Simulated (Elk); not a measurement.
**RbCdF3 (Pm-3m): optical spectra by all-electron TDDFT kernels and BSE**

Aim: the absorption spectrum of RbCdF3 (Pm-3m) from independent particles, RPA, two TDDFT kernels and the Bethe-Salpeter equation.

Calculated with Elk 11.2.3 (patched build); LDA with a scissors shift, linear response and BSE, all-electron APW+lo.

**1. Starting point**

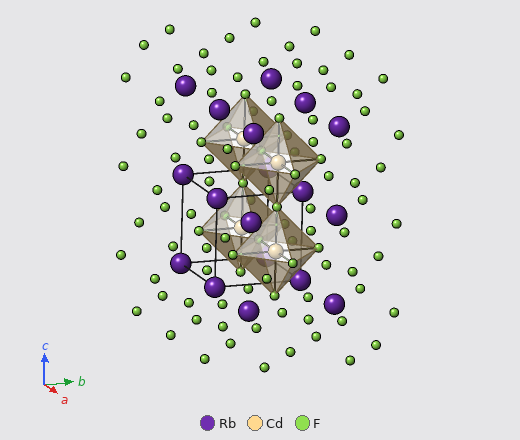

Start, viewed slightly off an axis; rubidium purple, cadmium orange, fluorine green. 2×1×2 cells are drawn. Some periodic images of atoms are drawn too.

The cell and positions are those that the Materials Project relaxed with its own functionals (PBE, PBE+U or r2SCAN), kept fixed.

**2. Ground state**

File elk.in:

```
tasks
  0

xctype
  3

rgkmax
  8.5

gmaxvr
  18.0

lmaxapw
  10

lmaxo
  8

nxlo
  2

lorbcnd
  .true.

autolinengy
  .true.

tshift
  .false.

ngridk
  6 6 6

swidth
  0.0005

maxscl
  80

sppath
  './'

avec
  8.3620016864 0.0000000000 0.0000000000
  0.0000000000 8.3620016864 0.0000000000
  0.0000000000 0.0000000000 8.3620016864

atoms
  3
  'Rb.in'
  1
  0.0000000000 0.0000000000 0.0000000000
  'Cd.in'
  1
  0.5000000000 0.5000000000 0.5000000000
  'F.in'
  3
  0.0000000000 0.5000000000 0.5000000000
  0.5000000000 0.0000000000 0.5000000000
  0.5000000000 0.5000000000 0.0000000000
```

On the command line:

```
$ OMP_NUM_THREADS=4 elk > log
```

Numbers of over 12 decimals in the logs are rounded to 6 here.

The program printed:

```text
┌─────────────────────────┐
│ Elk code version 11.2.3 │
└─────────────────────────┘

All units are atomic (Hartree, Bohr, etc.)

┌─────────────────────────────────────────────────┐
│ Ground-state run starting from atomic densities │
└─────────────────────────────────────────────────┘

Lattice vectors :
   8.362001686       0.000000000       0.000000000
   0.000000000       8.362001686       0.000000000
   0.000000000       0.000000000       8.362001686

Reciprocal lattice vectors :
  0.7513972782       0.000000000       0.000000000
   0.000000000      0.7513972782       0.000000000
   0.000000000       0.000000000      0.7513972782

Unit cell volume      :    584.6968477
Brillouin zone volume :   0.4242373025

Muffin-tin inner radius fraction :   0.1000000000E-01

Nuclei treated as point charges

Species : 1 (Rb)
 parameters loaded from : Rb.in
 name : rubidium
 nuclear charge    :   -37.00000000
 electronic charge :    37.00000000
 atomic mass :    155798.2686
 muffin-tin radius :    2.600000000
 number of radial points in muffin-tin :    597
 inner part over the whole radius :   0.9947532429E-02
 number on inner part of muffin-tin    :    424
 approximate nuclear radius :   0.7999050501E-04
 number of mesh points to nuclear radius :    207
 atomic positions (lattice), magnetic fields (Cartesian) :
  1 :   0.00000000  0.00000000  0.00000000    0.00000000  0.00000000  0.00000000

Species : 2 (Cd)
 parameters loaded from : Cd.in
 name : cadmium
 nuclear charge    :   -48.00000000
 electronic charge :    48.00000000
 atomic mass :    204912.7176
 muffin-tin radius :    2.334913520
 number of radial points in muffin-tin :    597
 inner part over the whole radius :   0.9882473743E-02
 number on inner part of muffin-tin    :    424
 approximate nuclear radius :   0.8708852602E-04
 number of mesh points to nuclear radius :    215
 atomic positions (lattice), magnetic fields (Cartesian) :
  1 :   0.50000000  0.50000000  0.50000000    0.00000000  0.00000000  0.00000000

Species : 3 (F)
 parameters loaded from : F.in
 name : fluorine
 nuclear charge    :   -9.000000000
 electronic charge :    9.000000000
 atomic mass :    34631.97045
 muffin-tin radius :    1.796087323
 number of radial points in muffin-tin :    297
 inner part over the whole radius :   0.9541837775E-02
 number on inner part of muffin-tin    :    204
 approximate nuclear radius :   0.5278478738E-04
 number of mesh points to nuclear radius :     88
 atomic positions (lattice), magnetic fields (Cartesian) :
  1 :   0.00000000  0.50000000  0.50000000    0.00000000  0.00000000  0.00000000
  2 :   0.50000000  0.00000000  0.50000000    0.00000000  0.00000000  0.00000000
  3 :   0.50000000  0.50000000  0.00000000    0.00000000  0.00000000  0.00000000

Total number of atoms per unit cell :    5
Total muffin-tin volume :    199.7537081
[...]
Coulomb potential           :     -14108.437568836
 nuclear-nuclear             :     -936.07811270015
 electron-nuclear            :     -19660.527801989
 Hartree                     :      2784.7810340597
 Madelung                    :     -10757.606096212
 xc potential                :     -378.06921975623
 exchange                    :     -267.15112981102
 correlation                 :     -9.943054
 electron entropic           :    -0.11096729534832E-11
 total energy                :     -8867.6501697164

Difference between fixed linearisation and Fermi energies (dlefe) :  -0.1478282440

Density of states at Fermi energy :   0.2001561694E-06
 (states/Hartree/unit cell)

Estimated indirect band gap :   0.1377929066
 from k-point 16 to k-point 1
Estimated direct band gap   :   0.2244327669
 at k-point 2

Charges :
 core                        :    64.00000000
 valence                     :    48.00000000
 interstitial                :    4.180417193
 muffin-tins (core leakage)
  species : 1 (Rb)
   atom 1                    :    35.30411508     (  0.8954393374E-04)
  species : 2 (Cd)
   atom 1                    :    45.80087904     (  0.1055513683E-02)
  species : 3 (F)
   atom 1                    :    8.904862896     ( -0.4594585362E-05)
[...]
total in muffin-tins        :    107.8195828
 total calculated charge     :    111.9986501
 total charge                :    112.0000000
 error                       :   0.1349949958E-02

[... loops left out ...]

┌──────────────────┐
│ Loop number : 15 │
└──────────────────┘

Energies :
 Fermi                       :     0.32944883700839E-01
 sum of occupied eigenvalues :     -5253.1780529986
 electron kinetic            :      9218.9988611563
 core electron kinetic       :      8917.5859977003
 Coulomb                     :     -17809.693170474
 Coulomb potential           :     -14105.816430528
 nuclear-nuclear             :     -936.07811270015
 electron-nuclear            :     -19658.949363682
 Hartree                     :      2785.3343059080
 Madelung                    :     -10756.784955210
 xc potential                :     -366.36048362704
 exchange                    :     -266.60076950122
 correlation                 :     -9.919908
 electron entropic           :    -0.11096542947726E-11
 total energy                :     -8867.2149864232

Difference between fixed linearisation and Fermi energies (dlefe) :  -0.1564090392

Density of states at Fermi energy :   0.2001598156E-06
 (states/Hartree/unit cell)

Estimated indirect band gap :   0.1060691689
 from k-point 20 to k-point 1
Estimated direct band gap   :   0.1634200458
 at k-point 1

Charges :
 core                        :    64.00000000
 valence                     :    48.00000000
 interstitial                :    4.718582647
 muffin-tins (core leakage)
  species : 1 (Rb)
[...]
species : 2 (Cd)
[...]
species : 3 (F)
[...]
atom 2                    :    8.634034160     ( -0.4594574275E-05)
   atom 3                    :    8.634034160     ( -0.4594574275E-05)
 total in muffin-tins        :    107.2814174
 total calculated charge     :    111.9987043
 total charge                :    112.0000000
 error                       :   0.1295679812E-02

┌──────────────────────────────┐
│ Self-consistent loop stopped │
└──────────────────────────────┘

Warning : core states of species 2 leak from the muffin-tin :   0.1021745781E-02

Wrote STATE.OUT
```

Run time: 65 s. Hardware: 4 threads of Arm Neoverse V1, shared host; peak memory 0.45 GiB; 4 min of CPU time.

Gap 2.89 eV, least direct gap 4.45 eV on this mesh.

**3. TB09 potential**

The TB09 potential is fitted to give wider gaps than a GGA at the cost of a density functional; the difference of the two least direct gaps sets the scissors shift.

elk.in, as its differences from that of step 2:

```diff
@@ -4,3 +4,3 @@
 xctype
-  3
+  100 208 12
 
@@ -18,9 +18,3 @@
 
-nxlo
-  2
-
 lorbcnd
-  .true.
-
-autolinengy
   .true.
@@ -37,3 +31,12 @@
 maxscl
-  80
+  35
+
+mixtype
+  3
+
+epspot
+  1.e-5
+
+epsengy
+  1.0
```

On the command line:

```
$ OMP_NUM_THREADS=4 elk > log
```

The program printed:

```text
┌─────────────────────────┐
│ Elk code version 11.2.3 │
└─────────────────────────┘

All units are atomic (Hartree, Bohr, etc.)

┌─────────────────────────────────────────────────┐
│ Ground-state run starting from atomic densities │
└─────────────────────────────────────────────────┘

Lattice vectors :
   8.362001686       0.000000000       0.000000000
   0.000000000       8.362001686       0.000000000
   0.000000000       0.000000000       8.362001686

Reciprocal lattice vectors :
  0.7513972782       0.000000000       0.000000000
[...]
species : 2 (Cd)
[...]
species : 3 (F)
[...]
atom 2                    :    8.916245826     ( -0.2865760171E-06)
   atom 3                    :    8.916245826     ( -0.2865760171E-06)
 total in muffin-tins        :    108.2522787
 total calculated charge     :    111.9987882
 total charge                :    112.0000000
 error                       :   0.1211820884E-02

Tran-Blaha '09 constant c :    1.498803838

┌──────────────────────────────┐
│ Self-consistent loop stopped │
└──────────────────────────────┘

Warning : core states of species 2 leak from the muffin-tin :   0.8674334228E-03

Wrote STATE.OUT
[key lines of the parts left out:]
total energy                :     -8588.9013090882
```

Wall time 3.8 min (4 threads); peak memory 0.56 GiB.

Gap 6.61 eV, least direct gap 8.10 eV on this mesh. The potential's own target was not met, but the gap had settled. The shift taken is 3.657 eV.

**4. Shifted mesh for spectra**

Spectra converge faster on a mesh shifted off the symmetry points, so the states are solved again there.

elk.in, as its differences from that of step 3:

```diff
@@ -4,3 +4,3 @@
 xctype
-  100 208 12
+  3
 
@@ -18,3 +18,9 @@
 
+nxlo
+  2
+
 lorbcnd
+  .true.
+
+autolinengy
   .true.
@@ -25,3 +31,3 @@
 ngridk
-  6 6 6
+  4 4 4
 
@@ -31,12 +37,9 @@
 maxscl
-  35
+  80
 
-mixtype
-  3
+vkloff
+  0.05 0.15 0.25
 
-epspot
-  1.e-5
-
-epsengy
-  1.0
+nempty
+  10
```

On the command line:

```
$ OMP_NUM_THREADS=4 elk > log
```

The program printed:

```text
┌─────────────────────────┐
│ Elk code version 11.2.3 │
└─────────────────────────┘

All units are atomic (Hartree, Bohr, etc.)

┌─────────────────────────────────────────────────┐
│ Ground-state run starting from atomic densities │
└─────────────────────────────────────────────────┘

Lattice vectors :
   8.362001686       0.000000000       0.000000000
   0.000000000       8.362001686       0.000000000
   0.000000000       0.000000000       8.362001686

Reciprocal lattice vectors :
  0.7513972782       0.000000000       0.000000000
[...]
species : 1 (Rb)
[...]
species : 2 (Cd)
[...]
species : 3 (F)
[...]
atom 2                    :    8.634031339     ( -0.4594574159E-05)
   atom 3                    :    8.634031339     ( -0.4594574159E-05)
 total in muffin-tins        :    107.2814108
 total calculated charge     :    111.9987092
 total charge                :    112.0000000
 error                       :   0.1290780998E-02

┌──────────────────────────────┐
│ Self-consistent loop stopped │
└──────────────────────────────┘

Warning : core states of species 2 leak from the muffin-tin :   0.1021745878E-02

Wrote STATE.OUT
[key lines of the parts left out:]
total energy                :     -8867.2149784325
```

Elapsed: 3.3 min, on 4 threads; peak memory 0.53 GiB; 13 min of CPU time.

Gap 3.00 eV, least direct gap 4.53 eV on this mesh.

**5. Independent particles**

The simplest spectrum: a sum over transitions, no local fields.

elk.in, as its differences from that of step 4:

```diff
@@ -1,3 +1,4 @@
 tasks
-  0
+  120
+  121
 
@@ -33,8 +34,2 @@
 
-swidth
-  0.0005
-
-maxscl
-  80
-
 vkloff
@@ -44,2 +39,20 @@
   10
+
+swidth
+  0.00551
+
+scissor
+  0.13441
+
+gmaxrf
+  2.5
+
+wplot
+  342 100 0
+  0.0 0.6286
+
+optcomp
+  1 1
+  2 2
+  3 3
```

On the command line:

```
$ OMP_NUM_THREADS=4 elk > log
```

The program printed:

```text
┌─────────────────────────────────┐
│ Elk code version 11.2.3 started │
└─────────────────────────────────┘

┌────────────────────┐
│ Current task : 120 │
└────────────────────┘
Info(checkmt): changed muffin-tin radius of species 2 (Cd) from   2.6000 to   2.3349
Info(checkmt): changed muffin-tin radius of species 3 (F) from   2.0000 to   1.7961

Info(genpmat): 1 of 64 k-points
Info(genpmat): 2 of 64 k-points
[... further progress lines ...]

Info(writepmat):
 momentum matrix elements written to file PMAT.OUT

┌────────────────────┐
│ Current task : 121 │
└────────────────────┘
Info(dielectric): 1 of 64 k-points
Info(dielectric): 2 of 64 k-points
[... further progress lines ...]

Info(dielectric):
 dielectric tensor written to EPSILON_ij.OUT
 optical conductivity written to SIGMA_ij.OUT
 for components
  i = 1, j = 1
  i = 2, j = 2
  i = 3, j = 3

┌──────────────────┐
│ Elk code stopped │
└──────────────────┘
```

The job ended after 6.7 s (4 threads; peak memory 0.31 GiB; 26 s of CPU time).

ε(0) = 2.19, tallest peak 1.78 at 15.90 eV.

**6. RPA with local fields**

Local fields come in through the Hartree kernel.

elk.in, as its differences from that of step 5:

```diff
@@ -1,4 +1,3 @@
 tasks
-  120
-  121
+  320
 
@@ -47,3 +46,3 @@
 gmaxrf
-  2.5
+  1.5
 
@@ -57,2 +56,5 @@
   3 3
+
+fxctype
+  1
```

On the command line:

```
$ OMP_NUM_THREADS=4 elk > log
```

The program printed:

```text
┌─────────────────────────────────┐
│ Elk code version 11.2.3 started │
└─────────────────────────────────┘

┌────────────────────┐
│ Current task : 320 │
└────────────────────┘
Info(checkmt): changed muffin-tin radius of species 2 (Cd) from   2.6000 to   2.3349
Info(checkmt): changed muffin-tin radius of species 3 (F) from   2.0000 to   1.7961
Info(tddftlr): 1 of 64 k-points
Info(tddftlr): 2 of 64 k-points
[... further progress lines ...]

Info(tddftlr):
 Dielectric tensor written to EPSILON_TDDFT_ij.OUT
 Inverse written to EPSINV_TDDFT_ij.OUT
 Macroscopic part written to EPSM_TDDFT_ij.OUT
 for components
  i = 1, j = 1
  i = 2, j = 2
  i = 3, j = 3

 Faraday angle parameters Δδ and Δβ written to FARADAY.OUT
 MOKE Kerr angle written to KERR_TDDFT.OUT
 Magnetic linear dichroism (MLD) spectrum written to MLD.OUT

 Note that the q-vector is zero and therefore the head of the
 tensor is a 3 × 3 matrix and the wings are 3 × ngrf matrices

┌──────────────────┐
│ Elk code stopped │
└──────────────────┘
```

The job ended after 54 s (4 threads; peak memory 0.35 GiB; 3.5 min of CPU time).

ε(0) = 2.11, tallest peak 1.70 at 9.60 eV.

**7. Bootstrap kernel**

The bootstrap kernel is long-ranged and tied to the screening, and can bind an exciton.

elk.in, as its differences from that of step 6:

```diff
@@ -58,3 +58,3 @@
 fxctype
-  1
+  210
```

On the command line:

```
$ OMP_NUM_THREADS=4 elk > log
```

The program printed:

```text
┌─────────────────────────────────┐
│ Elk code version 11.2.3 started │
└─────────────────────────────────┘

┌────────────────────┐
│ Current task : 320 │
└────────────────────┘
Info(checkmt): changed muffin-tin radius of species 2 (Cd) from   2.6000 to   2.3349
Info(checkmt): changed muffin-tin radius of species 3 (F) from   2.0000 to   1.7961
Info(tddftlr): 1 of 64 k-points
Info(tddftlr): 2 of 64 k-points
[... further progress lines ...]
Info(tddftlr): done 10 bootstrap iterations
 head of matrix v⁻¹⸍² f_xc v⁻¹⸍² :   0.3392762084
  multiplied by -4π gives α :   -4.263470575
Info(tddftlr): done 20 bootstrap iterations
 head of matrix v⁻¹⸍² f_xc v⁻¹⸍² :   0.3391915603
  multiplied by -4π gives α :   -4.262406855

Info(tddftlr):
 Dielectric tensor written to EPSILON_TDDFT_ij.OUT
 Inverse written to EPSINV_TDDFT_ij.OUT
 Macroscopic part written to EPSM_TDDFT_ij.OUT
 for components
  i = 1, j = 1
  i = 2, j = 2
  i = 3, j = 3

 Faraday angle parameters Δδ and Δβ written to FARADAY.OUT
 MOKE Kerr angle written to KERR_TDDFT.OUT
 Magnetic linear dichroism (MLD) spectrum written to MLD.OUT

 Note that the q-vector is zero and therefore the head of the
 tensor is a 3 × 3 matrix and the wings are 3 × ngrf matrices

┌──────────────────┐
│ Elk code stopped │
└──────────────────┘
```

It took 54 s on 4 threads; peak memory 0.35 GiB.

ε(0) = 2.66, tallest peak 5.28 at 9.00 eV.

**8. Adiabatic LDA kernel**

A local kernel lacks the 1/q² term that binds excitons in a solid.

elk.in, as its differences from that of step 7:

```diff
@@ -58,3 +58,3 @@
 fxctype
-  210
+  3
```

On the command line:

```
$ OMP_NUM_THREADS=4 elk > log
```

The program printed:

```text
┌─────────────────────────────────┐
│ Elk code version 11.2.3 started │
└─────────────────────────────────┘

┌────────────────────┐
│ Current task : 320 │
└────────────────────┘
Info(checkmt): changed muffin-tin radius of species 2 (Cd) from   2.6000 to   2.3349
Info(checkmt): changed muffin-tin radius of species 3 (F) from   2.0000 to   1.7961
Info(tddftlr): 1 of 64 k-points
Info(tddftlr): 2 of 64 k-points
[... further progress lines ...]

Info(tddftlr):
 Dielectric tensor written to EPSILON_TDDFT_ij.OUT
 Inverse written to EPSINV_TDDFT_ij.OUT
 Macroscopic part written to EPSM_TDDFT_ij.OUT
 for components
  i = 1, j = 1
  i = 2, j = 2
  i = 3, j = 3

 Faraday angle parameters Δδ and Δβ written to FARADAY.OUT
 MOKE Kerr angle written to KERR_TDDFT.OUT
 Magnetic linear dichroism (MLD) spectrum written to MLD.OUT

 Note that the q-vector is zero and therefore the head of the
 tensor is a 3 × 3 matrix and the wings are 3 × ngrf matrices

┌──────────────────┐
│ Elk code stopped │
└──────────────────┘
```

Wall time 60 s (4 threads); peak memory 0.35 GiB; 3.6 min of CPU time.

ε(0) = 2.17, tallest peak 1.81 at 15.95 eV.

**9. Inverse dielectric matrix**

The static inverse dielectric matrix screens the electron-hole attraction in the next steps.

elk.in, as its differences from that of step 8:

```diff
@@ -1,3 +1,3 @@
 tasks
-  320
+  180
 
@@ -46,3 +46,3 @@
 gmaxrf
-  1.5
+  2.5
 
@@ -56,5 +56,2 @@
   3 3
-
-fxctype
-  3
```

On the command line:

```
$ OMP_NUM_THREADS=4 elk > log
```

The program printed:

```text
┌─────────────────────────────────┐
│ Elk code version 11.2.3 started │
└─────────────────────────────────┘

┌────────────────────┐
│ Current task : 180 │
└────────────────────┘
Info(checkmt): changed muffin-tin radius of species 2 (Cd) from   2.6000 to   2.3349
Info(checkmt): changed muffin-tin radius of species 3 (F) from   2.0000 to   1.7961

Info(epsinv): 1 of 10 q-points
Info(epsinv): 2 of 10 q-points
[... further progress lines ...]

Info(writeepsinv):
 inverse RPA dielectric function, ϵ⁻¹(G,G',q,w), written to EPSINV.OUT

┌──────────────────┐
│ Elk code stopped │
└──────────────────┘
```

Run time: 24 min. Hardware: 4 threads; peak memory 0.36 GiB.

**10. BSE**

Light makes an electron and a hole together. The Bethe-Salpeter equation adds their screened attraction and their exchange, in a window of bands around the gap.

elk.in, as its differences from that of step 9:

```diff
@@ -1,3 +1,5 @@
 tasks
-  180
+  185
+  186
+  187
 
@@ -57,2 +59,8 @@
 
+nvbse
+  4
+
+ncbse
+  4
+
 sppath
```

On the command line:

```
$ OMP_NUM_THREADS=4 elk > log
```

The program printed:

```text
┌─────────────────────────────────┐
│ Elk code version 11.2.3 started │
└─────────────────────────────────┘

┌────────────────────┐
│ Current task : 185 │
└────────────────────┘
Info(checkmt): changed muffin-tin radius of species 2 (Cd) from   2.6000 to   2.3349
Info(checkmt): changed muffin-tin radius of species 3 (F) from   2.0000 to   1.7961

Info(writehmlbse): setting up BSE Hamiltonian matrix
Info(hmlxbse): 1 of 64 k-points
Info(hmlxbse): 2 of 64 k-points
[... further progress lines ...]

Info(writehmlbse): BSE Hamiltonian matrix written to HMLBSE.OUT

┌────────────────────┐
│ Current task : 186 │
└────────────────────┘
Info(writeevbse): diagonalising the BSE Hamiltonian matrix

Info(writeevbse):
 BSE eigenvectors and eigenvalues written to EVBSE.OUT
 BSE eigenvalues written to EIGVAL_BSE.OUT

┌────────────────────┐
│ Current task : 187 │
└────────────────────┘

Info(dielectric_bse):
 dielectric tensor written to EPSILON_BSE_ij.OUT
 for components
  i = 1, j = 1
  i = 2, j = 2
  i = 3, j = 3

┌──────────────────┐
│ Elk code stopped │
└──────────────────┘
```

Run time: 4.1 min. Hardware: 4 threads; peak memory 0.38 GiB; 19 min of CPU time.

ε(0) = 1.43, tallest peak 2.85 at 7.10 eV; lowest state 7.073 eV.

The ε₂, BSE has structure finer than the step of the table below, so its rows give means over 1 eV, whole bins alone (the curve runs from 0 to 17.1 eV). Peaks (eV: height): 7.1: 2.85, 7.9: 2.27, 10.8: 0.973.

Broadening 0.15 eV; scissors 3.66 eV from TB09; shifted mesh; transition window only; mean of xx, yy and zz. Limits: finite bands, cutoff and mesh; exciton not shown settled in the k mesh. Table of ε₂, BSE by photon energy; means over each step:

```csv
photon energy (eV),"ε₂, BSE"
1,0.00197
2,0.00437
3,0.00790
4,0.0143
5,0.0294
6,0.0973
7,1.26
8,1.72
9,0.742
10,0.477
11,0.619
12,0.428
13,0.172
14,0.0623
15,0.0129
16,0.00699
```

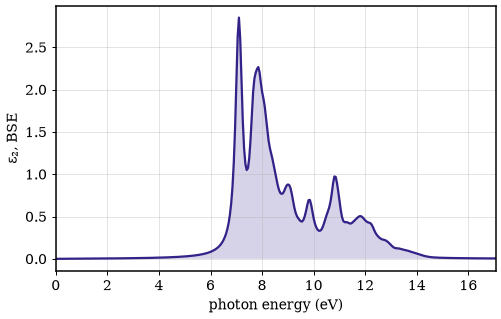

ε₂, BSE, plotted against photon energy.

(Continued in part 2 of 2.)

[Paths, hosts, dates, memory and timing lines, banners, echoed tables and standing remarks are left out of the program output.]

[Logs are printed without paths, hosts, clocks, repeated set-up lines and the standing remarks that a program may print on its own settings, such as how far it seeks lower states.]

[Runs of the session that timed out or met a known fault of the program may be left out.]

[Hosts, paths, dates, database ids (printed as entryN), source tags and the programs' standing remarks are cut or masked in the printed files.]
